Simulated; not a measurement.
**AlH (quintet): correlated methods under varied settings**

Aim: run AlH (quintet) at one geometry under a spread of methods and options, and see what each costs and gives.

The runs use an electronic-structure code, Gaussian basis; the settings change from run to run.

15 further runs of the same task are left out: 4 for a known fault of the program, 4 that didn't finish, 7 set aside as unsound or not needed.

## 1. What is computed

The geometry is a PBE0/def2-TZVP stationary point (not a proven minimum) of the parent state, kept for this charge and spin.

2 atoms, charge 0, spin multiplicity 5.

Atoms are counted from 1 here; the program's logs count them from 0.

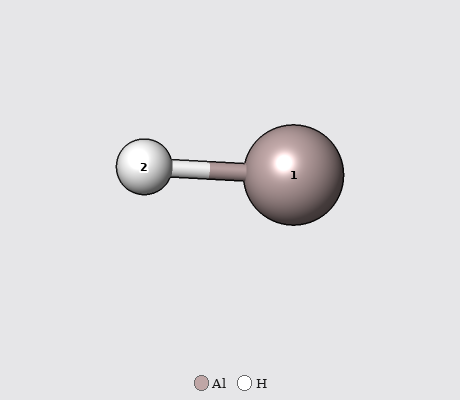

The geometry (aluminium light grey, hydrogen white); atoms are numbered from 1 in the order of the file.

## 2. BCCD/aug-cc-pVDZ

Contents of in.yaml:

```yaml
crystal:
  periodic: [false, false, false]
  atoms:
    - {symbol: Al, position_ang: [0.000000, 0.000000, 0.000000]}
    - {symbol: H, position_ang: [0.000000, 0.000000, 1.604550]}
basis:
  gaussian: {orbitals: aug-cc-pVDZ}
magnetization: {spin_polarized: true, initial_magnetization: 4}
hamiltonian: {xc: {name: B3LYP}}
correlation: {method: bccd, electrons: outside_noble_gas}
```

Launch:

```bash
$ dft run in.yaml --threads 1 --pin off --events-out ev --progress --plain --max-ram 2393MiB
```

Log:

```text
Functional definition: B3LYP
  name "B3LYP"
  cite "Stephens, Devlin, Chabalowski & Frisch, J. Phys. Chem. 98, 11623 (1994) doi:10.1021/j100096a001"
  cite "Becke, Phys. Rev. A 38, 3098 (1988) doi:10.1103/PhysRevA.38.3098"
  cite "Lee, Yang & Parr, Phys. Rev. B 37, 785 (1988) doi:10.1103/PhysRevB.37.785"
  cite "Vosko, Wilk & Nusair, Can. J. Phys. 58, 1200 (1980) doi:10.1139/p80-159"
  parameter a0 = 0.2
  parameter ax = 0.72
  parameter ac = 0.81
  exchange = (1 - a0 - ax)*slater_x + ax*b88_x + a0*exact_x
  correlation = (1 - ac)*vwn_rpa_c + ac*lyp_c
356 factors; integrals over basis functions are off by at most 6.7e-4 eV
mean field evaluation 1: about -6604.5447 eV, gradient 2.0e0 eV
mean field evaluation 2: about -6604.5457 eV, gradient 2.0e0 eV
mean field evaluation 4: about -6604.5976 eV, gradient 1.4e-1 eV
mean field evaluation 8: about -6604.5979 eV, gradient 3.4e-4 eV
mean field -6604.59788948 eV, -242.7144956813 hartree, gradient 3.1e-6 eV, S^2 6.000002; 0 other end points of the search recorded, 0 dependent functions left out
5 core orbitals not correlated: weight in the atoms' cores, before any rotation towards them, 1.000 or more for the frozen orbitals, at most 0.000 for the correlated occupied ones
reference -6591.89032966 eV, -242.2475014714 hartree; 4, 0 occupied and 27, 31 virtual orbitals, 356 factors
second order -0.35759125 eV of doubles, -0.02874769 eV of singles
cycle   1  -0.50426604 eV  change   -1.2e-1 eV  update   3.5e-2
cycle   2  -0.55933061 eV  change   -5.5e-2 eV  update   1.3e-2
cycle   3  -0.56061624 eV  change   -1.3e-3 eV  update   1.8e-3
cycle   4  -0.56105701 eV  change   -4.4e-4 eV  update   4.2e-4
cycle   5  -0.56095170 eV  change    1.1e-4 eV  update   1.0e-4
cycle   6  -0.56102171 eV  change   -7.0e-5 eV  update   2.1e-5
cycle   7  -0.56101083 eV  change    1.1e-5 eV  update   5.2e-6
cycle   8  -0.56101089 eV  change   -6.1e-8 eV  update   8.8e-7
Total energy: -6592.45134056 eV, -242.2681182415 hartree
```

It took 2.4 s on 1 thread of Intel Xeon at 2.50GHz, shared host.

From the report: ⟨S²⟩ of the determinant 6.000 (pure quintet: 6.00); correlation -0.5610 eV; largest double amplitude 0.05.

## 3. CCSD on UHF/STO-3G

Contents of in.yaml:

```yaml
crystal:
  periodic: [false, false, false]
  atoms:
    - {symbol: Al, position_ang: [0.000000, 0.000000, 0.000000]}
    - {symbol: H, position_ang: [0.000000, 0.000000, 1.604550]}
basis:
  gaussian: {orbitals: STO-3G}
magnetization: {spin_polarized: true, initial_magnetization: 4}
correlation: {method: ccsd, electrons: outside_noble_gas, diis_vectors: 1}
```

Launched as before.

Log:

```text
Functional definition: HF
  name "HF"
  cite "Fock, Z. Phys. 61, 126 (1930) doi:10.1007/BF01340294"
  parent pbe
  exchange = exact_x
  correlation = 0
102 factors; integrals over basis functions are off by at most 1.3e-5 eV
mean field evaluation 1: about -6506.7796 eV, gradient 4.0e0 eV
mean field evaluation 2: about -6506.7885 eV, gradient 4.0e0 eV
mean field evaluation 4: about -6506.9408 eV, gradient 1.1e-1 eV
mean field evaluation 8: about -6506.9408 eV, gradient 2.5e-6 eV
mean field -6506.94079434 eV, -239.1256636289 hartree, gradient 2.5e-6 eV, S^2 6.000025; 0 other end points of the search recorded, 0 dependent functions left out
5 core orbitals not correlated: weight in the atoms' cores, before any rotation towards them, 1.000 or more for the frozen orbitals, at most 0.000 for the correlated occupied ones
reference -6506.94079434 eV, -239.1256636289 hartree; 4, 0 occupied and 1, 5 virtual orbitals, 102 factors
second order 0.00000000 eV of doubles, -0.00000000 eV of singles
cycle   1  -0.00000000 eV  change  -1.5e-14 eV  update   1.2e-8
Total energy: -6506.94079434 eV, -239.1256636289 hartree
```

Wall time 0.39 s (1 thread of Intel Xeon at 2.50GHz, shared host).

From the report: ⟨S²⟩ of the determinant 6.000 (pure quintet: 6.00); correlation 0.0000 eV; T1 0.000.

## 4. CCSD(T) on UHF/6-31G*

Contents of in.yaml:

```yaml
crystal:
  periodic: [false, false, false]
  atoms:
    - {symbol: Al, position_ang: [0.000000, 0.000000, 0.000000]}
    - {symbol: H, position_ang: [0.000000, 0.000000, 1.604550]}
basis:
  gaussian: {orbitals: "6-31G*", fitting: {mean_field: def2-universal-jkfit}}
magnetization: {spin_polarized: true, initial_magnetization: 4}
correlation: {method: ccsd_t, electrons: valence}
output: {forces: true}
```

The command is unchanged.

Log:

```text
Functional definition: HF
  name "HF"
  cite "Fock, Z. Phys. 61, 126 (1930) doi:10.1007/BF01340294"
  parent pbe
  exchange = exact_x
  correlation = 0
146 factors; integrals over basis functions are off by at most 1.0e-1 eV
mean field evaluation 1: about -6590.9698 eV, gradient 5.6e0 eV
mean field evaluation 2: about -6591.3709 eV, gradient 1.8e0 eV
mean field evaluation 4: about -6591.4214 eV, gradient 6.4e-2 eV
mean field evaluation 8: about -6591.3709 eV, gradient 1.8e0 eV
mean field -6591.42147928 eV, -242.2302715377 hartree, gradient 5.3e-7 eV, S^2 6.000013; 0 other end points of the search recorded, 0 dependent functions left out
5 core orbitals not correlated: weight in the atoms' cores, before any rotation towards them, 1.000 or more for the frozen orbitals, at most 0.000 for the correlated occupied ones
reference -6591.42147928 eV, -242.2302715377 hartree; 4, 0 occupied and 12, 16 virtual orbitals, 146 factors
second order -0.21210760 eV of doubles, -0.00000000 eV of singles
cycle   1  -0.27759467 eV  change   -6.5e-2 eV  update   2.4e-2
cycle   2  -0.30988319 eV  change   -3.2e-2 eV  update   8.7e-3
cycle   3  -0.30992127 eV  change   -3.8e-5 eV  update   1.2e-3
cycle   4  -0.31004368 eV  change   -1.2e-4 eV  update   1.8e-4
cycle   5  -0.31001073 eV  change    3.3e-5 eV  update   2.6e-5
cycle   6  -0.31002307 eV  change   -1.2e-5 eV  update   4.5e-6
cycle   7  -0.31001889 eV  change    4.2e-6 eV  update   9.2e-7
perturbative correction -0.00166326 eV, -0.0000611236 hartree
the calculation of the forces begins
Total energy: -6591.73316143 eV, -242.2417256453 hartree
Atom 0 at     0.000000     0.000000     0.000000 Å, force     0.000000    -0.000000    -3.391892 eV/Å
Atom 1 at     0.000000     0.000000     1.604550 Å, force    -0.000000     0.000000     3.391892 eV/Å
Dipole moment:    -0.000000    -0.000000     0.445466 e Å
```

Wall time 0.62 s (1 thread of Intel Xeon at 2.50GHz, shared host).

From the report: ⟨S²⟩ of the determinant 6.000 (pure quintet: 6.00); correlation -0.3117 eV; T1 0.005; largest double amplitude 0.05.

## 5. CCSDT(Q) on ROHF/6-31G

Contents of in.yaml:

```yaml
crystal:
  periodic: [false, false, false]
  atoms:
    - {symbol: Al, position_ang: [0.000000, 0.000000, 0.000000]}
    - {symbol: H, position_ang: [0.000000, 0.000000, 1.604550]}
basis:
  gaussian: {orbitals: 6-31G}
magnetization: {spin_polarized: false, initial_magnetization: 4}
correlation: {method: ccsdt_q, electrons: outside_noble_gas}
output: {forces: true}
```

Launched as before.

Log:

```text
Functional definition: HF
  name "HF"
  cite "Fock, Z. Phys. 61, 126 (1930) doi:10.1007/BF01340294"
  parent pbe
  exchange = exact_x
  correlation = 0
286 factors; integrals over basis functions are off by at most 8.8e-8 eV
mean field evaluation 1: about -6589.6163 eV, gradient 9.4e0 eV
mean field evaluation 2: about -6589.6204 eV, gradient 9.4e0 eV
mean field evaluation 4: about -6591.1348 eV, gradient 3.0e-1 eV
mean field evaluation 8: about -6591.1493 eV, gradient 1.5e-5 eV
mean field evaluation 16: about -6591.0943 eV, gradient 3.0e-1 eV
mean field -6591.14930245 eV, -242.2202692237 hartree, gradient 2.0e-6 eV, S^2 6.000000; 0 other end points of the search recorded, 0 dependent functions left out
5 core orbitals not correlated: weight in the atoms' cores, before any rotation towards them, 1.000 or more for the frozen orbitals, at most 0.000 for the correlated occupied ones
reference -6591.14930245 eV, -242.2202692237 hartree; 4, 0 occupied and 6, 10 virtual orbitals, 286 factors
second order -0.05601855 eV of doubles, -0.00000001 eV of singles
cycle   1  -0.07630435 eV  change   -2.0e-2 eV  update   1.5e-2
cycle   2  -0.08866667 eV  change   -1.2e-2 eV  update   6.2e-3
cycle   3  -0.08877791 eV  change   -1.1e-4 eV  update   6.4e-4
cycle   4  -0.08880135 eV  change   -2.3e-5 eV  update   7.6e-5
cycle   5  -0.08879693 eV  change    4.4e-6 eV  update   9.0e-6
cycle   6  -0.08879861 eV  change   -1.7e-6 eV  update   1.5e-6
cycle   7  -0.08879798 eV  change    6.3e-7 eV  update   2.6e-7
cycle   8  -0.08879817 eV  change   -1.9e-7 eV  update   1.0e-7
perturbative correction -0.00000060 eV, -0.0000000220 hartree
the calculation of the forces begins
Total energy: -6591.23810122 eV, -242.2235325182 hartree
Atom 0 at     0.000000     0.000000     0.000000 Å, force     0.000000     0.000000    -3.963762 eV/Å
Atom 1 at     0.000000     0.000000     1.604550 Å, force     0.000000    -0.000000     3.963762 eV/Å
Dipole moment:     0.000000    -0.000000     0.462646 e Å
```

Run time: 2.6 s. Hardware: 1 thread of Intel Xeon at 2.50GHz, shared host.

From the report: correlation -0.0888 eV; T1 0.002; largest double amplitude 0.04.

## 6. FCI/cc-pVDZ

Contents of in.yaml:

```yaml
crystal:
  periodic: [false, false, false]
  atoms:
    - {symbol: Al, position_ang: [0.000000, 0.000000, 0.000000]}
    - {symbol: H, position_ang: [0.000000, 0.000000, 1.604550]}
basis:
  gaussian: {orbitals: cc-pVDZ}
magnetization: {spin_polarized: false, initial_magnetization: 4}
correlation: {method: fci, electrons: outside_noble_gas}
```

Launched as before.

Log:

```text
Functional definition: HF
  name "HF"
  cite "Fock, Z. Phys. 61, 126 (1930) doi:10.1007/BF01340294"
  parent pbe
  exchange = exact_x
  correlation = 0
400 factors; integrals over basis functions are off by at most 1.8e-7 eV
mean field evaluation 1: about -6590.5098 eV, gradient 9.5e0 eV
mean field evaluation 2: about -6590.5116 eV, gradient 9.5e0 eV
mean field evaluation 4: about -6591.9394 eV, gradient 4.6e-1 eV
mean field evaluation 8: about -6591.9436 eV, gradient 2.8e-4 eV
mean field -6591.94359715 eV, -242.2494590156 hartree, gradient 8.1e-7 eV, S^2 6.000000; 0 other end points of the search recorded, 0 dependent functions left out
mean field evaluation 16: about -6591.9442 eV, gradient 8.3e-2 eV
5 core orbitals not correlated: weight in the atoms' cores, before any rotation towards them, 1.000 or more for the frozen orbitals, at most 0.000 for the correlated occupied ones
reference -6591.94359715 eV, -242.2494590156 hartree; 4, 0 occupied and 14, 18 virtual orbitals, 400 factors
state -6592.40216433 eV, -242.2663110483 hartree
Total energy: -6592.40216433 eV, -242.2663110483 hartree
```

Wall time 1.2 s (1 thread of Intel Xeon at 2.50GHz, shared host).

From the report: 800 determinants, symmetry A2.

## 7. CASSCF(4,9)/6-31++G**

Contents of in.yaml:

```yaml
crystal:
  periodic: [false, false, false]
  atoms:
    - {symbol: Al, position_ang: [0.000000, 0.000000, 0.000000]}
    - {symbol: H, position_ang: [0.000000, 0.000000, 1.604550]}
basis:
  gaussian: {orbitals: "6-31++G**"}
magnetization: {spin_polarized: false, initial_magnetization: 4}
correlation: {active_space: {window: {electrons: 4, orbitals: 9}}}
```

The command is unchanged.

Log:

```text
Functional definition: HF
  name "HF"
  cite "Fock, Z. Phys. 61, 126 (1930) doi:10.1007/BF01340294"
  parent pbe
  exchange = exact_x
  correlation = 0
238 factors; integrals over basis functions are off by at most 1.7e-3 eV
mean field evaluation 1: about -6589.4961 eV, gradient 9.9e0 eV
mean field evaluation 2: about -6589.4984 eV, gradient 9.9e0 eV
mean field evaluation 4: about -6591.5059 eV, gradient 6.2e-1 eV
mean field evaluation 8: about -6591.5052 eV, gradient 2.0e-3 eV
mean field -6591.50522279 eV, -242.2333490550 hartree, gradient 1.0e-6 eV, S^2 6.000000; 0 other end points of the search recorded, 0 dependent functions left out
reference -6591.50522279 eV, -242.2333490550 hartree; 9, 5 occupied and 20, 24 virtual orbitals, 238 factors
state -6591.70505640 eV, -242.2406928045 hartree
Total energy: -6591.70505640 eV, -242.2406928045 hartree
```

Run time: 2.5 s. Hardware: 1 thread of Intel Xeon at 2.50GHz, shared host.

From the report: 126 determinants; active occupations 1.00, 1.00, 1.00, 1.00, 0.00, 0.00, 0.00, 0.00, 0.00.

## 8. HF/6-31G*

Contents of in.yaml:

```yaml
crystal:
  periodic: [false, false, false]
  atoms:
    - {symbol: Al, position_ang: [0.000000, 0.000000, 0.000000]}
    - {symbol: H, position_ang: [0.000000, 0.000000, 1.604550]}
basis:
  gaussian: {orbitals: "6-31G*"}
magnetization: {spin_polarized: false, initial_magnetization: 4}
hamiltonian: {xc: hf}
output: {forces: true, orbitals: {seedname: orbitals}}
```

Same command.

Log:

```text
Functional definition: HF
  name "HF"
  cite "Fock, Z. Phys. 61, 126 (1930) doi:10.1007/BF01340294"
  parent pbe
  exchange = exact_x
  correlation = 0
197 factors; integrals over basis functions are off by at most 6.8e-4 eV
mean field evaluation 1: about -6589.8932 eV, gradient 9.6e0 eV
mean field evaluation 2: about -6589.8948 eV, gradient 9.6e0 eV
mean field evaluation 4: about -6591.4182 eV, gradient 4.9e-1 eV
mean field evaluation 8: about -6591.4210 eV, gradient 1.4e-4 eV
mean field -6591.42097826 eV, -242.2302531254 hartree, gradient 1.1e-5 eV, S^2 6.000000; 0 other end points of the search recorded, 0 dependent functions left out
the calculation of the forces begins
reference -6591.42097826 eV, -242.2302531254 hartree; 9, 5 occupied and 12, 16 virtual orbitals, 197 factors
Total energy: -6591.42097826 eV, -242.2302531254 hartree
Atom 0 at     0.000000     0.000000     0.000000 Å, force     0.000000    -0.000000    -3.480459 eV/Å
Atom 1 at     0.000000     0.000000     1.604550 Å, force    -0.000000     0.000000     3.480459 eV/Å
Dipole moment:    -0.000000    -0.000000     0.432817 e Å
```

Wall time 0.37 s (1 thread of Intel Xeon at 2.50GHz, shared host).

## 9. NEVPT4(SD)(4,9)/cc-pVDZ

Contents of in.yaml:

```yaml
crystal:
  periodic: [false, false, false]
  atoms:
    - {symbol: Al, position_ang: [0.000000, 0.000000, 0.000000]}
    - {symbol: H, position_ang: [0.000000, 0.000000, 1.604550]}
basis:
  gaussian: {orbitals: cc-pVDZ}
magnetization: {spin_polarized: false, initial_magnetization: 4}
correlation: {method: fic_nevpt4_sd, electrons: outside_noble_gas, active_space: {window: {electrons: 4, orbitals: 9}, states: [{multiplicity: 5, weights: [0.5, 0.5]}]}}
accuracy: high
scf: {lower_state_search: light}
```

Same command.

Log:

```text
Functional definition: HF
  name "HF"
  cite "Fock, Z. Phys. 61, 126 (1930) doi:10.1007/BF01340294"
  parent pbe
  exchange = exact_x
  correlation = 0
416 factors; integrals over basis functions are off by at most 3.6e-9 eV
mean field evaluation 1: about -6590.5100 eV, gradient 9.5e0 eV
mean field evaluation 2: about -6590.5116 eV, gradient 9.5e0 eV
mean field evaluation 4: about -6591.9362 eV, gradient 4.7e-1 eV
mean field evaluation 8: about -6591.9436 eV, gradient 4.1e-4 eV
mean field -6591.94359719 eV, -242.2494590170 hartree, gradient 2.4e-8 eV, S^2 6.000000; 0 other end points of the search recorded, 0 dependent functions left out
reference -6591.94359719 eV, -242.2494590170 hartree; 9, 5 occupied and 14, 18 virtual orbitals, 416 factors
state -6592.20444812 eV, -242.2590451118 hartree
state -6588.60543726 eV, -242.1267839023 hartree
state -6592.20444812 eV, -242.2590451118 hartree; corrected -6592.38906128 eV, -242.2658295201 hartree
state -6588.60543726 eV, -242.1267839023 hartree; corrected -6588.82872030 eV, -242.1349894026 hartree
Total energy: -6590.60889079 eV, -242.2004094613 hartree
```

Run time: 7.5 s. Hardware: 1 thread of Intel Xeon at 2.50GHz, shared host; peak memory 0.31 GiB.

From the report: 66 determinants; active occupations (of the averaged states) 1.00, 0.99, 0.99, 0.50, 0.50, 0.01, 0.01, 0.00, 0.00.

## 10. CASCI(14,9)/STO-3G

Contents of in.yaml:

```yaml
crystal:
  periodic: [false, false, false]
  atoms:
    - {symbol: Al, position_ang: [0.000000, 0.000000, 0.000000]}
    - {symbol: H, position_ang: [0.000000, 0.000000, 1.604550]}
basis:
  gaussian: {orbitals: STO-3G}
magnetization: {spin_polarized: false, initial_magnetization: 4}
correlation: {active_space: {window: {electrons: 14, orbitals: 9}, fixed_orbitals: true}}
output: {forces: true}
```

Same command.

Log:

```text
Functional definition: HF
  name "HF"
  cite "Fock, Z. Phys. 61, 126 (1930) doi:10.1007/BF01340294"
  parent pbe
  exchange = exact_x
  correlation = 0
102 factors; integrals over basis functions are off by at most 1.3e-5 eV
mean field evaluation 1: about -6506.5652 eV, gradient 6.0e0 eV
mean field evaluation 2: about -6506.5729 eV, gradient 6.0e0 eV
mean field evaluation 4: about -6506.9402 eV, gradient 4.5e-2 eV
mean field evaluation 8: about -6506.9399 eV, gradient 4.0e-6 eV
mean field -6506.93989605 eV, -239.1256306176 hartree, gradient 4.0e-6 eV, S^2 6.000000; 0 other end points of the search recorded, 0 dependent functions left out
reference -6506.93989605 eV, -239.1256306176 hartree; 9, 5 occupied and 1, 5 virtual orbitals, 102 factors
state -6506.96146169 eV, -239.1264231401 hartree
the calculation of the forces begins
Total energy: -6506.96146169 eV, -239.1264231401 hartree
Atom 0 at     0.000000     0.000000     0.000000 Å, force     0.000000    -0.000000    -3.401292 eV/Å
Atom 1 at     0.000000     0.000000     1.604550 Å, force    -0.000000     0.000000     3.401292 eV/Å
Dipole moment:     0.000000     0.000000     0.320774 e Å
```

Run time: 0.28 s. Hardware: 1 thread of Intel Xeon at 2.50GHz, shared host.

From the report: 40 determinants; active occupations 2.00, 2.00, 2.00, 2.00, 2.00, 1.00, 1.00, 1.00, 1.00.

## 11. The runs in one table

| level | correlated | functions | energy (eV) | time |
| --- | --- | --- | --- | --- |
| BCCD/aug-cc-pVDZ (on B3LYP orbitals) | outside noble gas | 36 | -6592.4513 | 2.4 s |
| CCSD on UHF/STO-3G | outside noble gas | 10 | -6506.9408 | 0.39 s |
| CCSD(T) on UHF/6-31G* | valence | 21 | -6591.7332 | 0.62 s |
| CCSDT(Q) on ROHF/6-31G | outside noble gas | 15 | -6591.2381 | 2.6 s |
| FCI/cc-pVDZ | outside noble gas | 23 | -6592.4022 | 1.2 s |
| CASSCF(4,9)/6-31++G** |  | 29 | -6591.7051 | 2.5 s |
| HF/6-31G* |  | 21 | -6591.4210 | 0.37 s |
| NEVPT4(SD)(4,9)/cc-pVDZ (mean of several states) | outside noble gas | 23 | -6590.6089 | 7.5 s |
| CASCI(14,9)/STO-3G |  | 10 | -6506.9615 | 0.28 s |

## 12. Summary of results

| quantity | value |
| --- | --- |
| runs | 9 |
| quickest | CASCI(14,9)/STO-3G, 0.28 s |
| slowest | NEVPT4(SD)(4,9)/cc-pVDZ (mean of several states), 7.5 s |

**Reading.** Total energies in different bases, with other cores or another treatment of relativity can't be set against each other. NEVPT4(SD)(4,9)/cc-pVDZ (mean of several states) took 27 times as long as CASCI(14,9)/STO-3G; the jobs differ in more than the method.
